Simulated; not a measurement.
# CsCdCl₃: electron bands

CsCdCl₃, cubic, space group Pm3̄m (No. 221); a = 5.200 Å. The plot shows bands calculated with the LDA functional (a plane-wave cutoff of 420 eV and 4 × 4 × 4 k-points). Dots are the computed points. Zero is the top of the valence band.

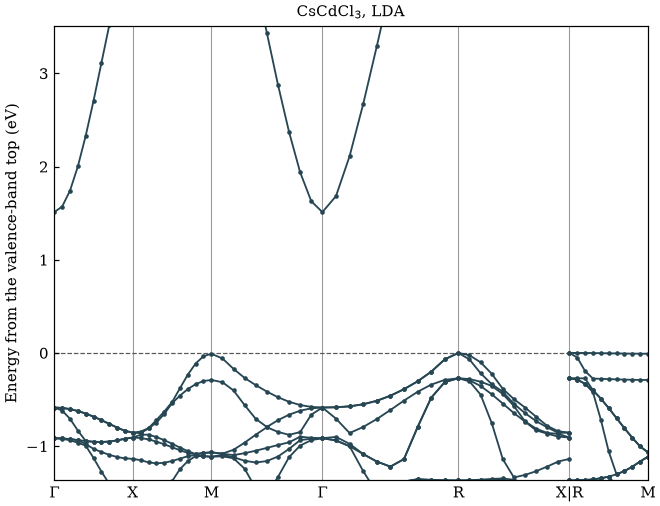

## Exercises

1. Where on the path is the highest filled state?
2. Where is the bottom of the conduction band?
3. Is the gap on this path direct, and how large is it?

## Answers

1. At R. Another maximum, at M, lies only 9 meV lower.
2. At Γ.
3. Indirect, 1.51 eV; the smallest vertical gap is 2.10 eV.

Gaps from LDA tend to fall short of measured ones, often by a third or more. The run leaves out spin–orbit coupling, which splits some of these bands by up to a few tenths of an eV.

Measured cost: 13 s on 4 threads of Arm Neoverse V1, shared host (SCF and bands, LDA, CsCdCl3, 5 atoms, k-mesh 4×4×4, cutoff 420 eV).
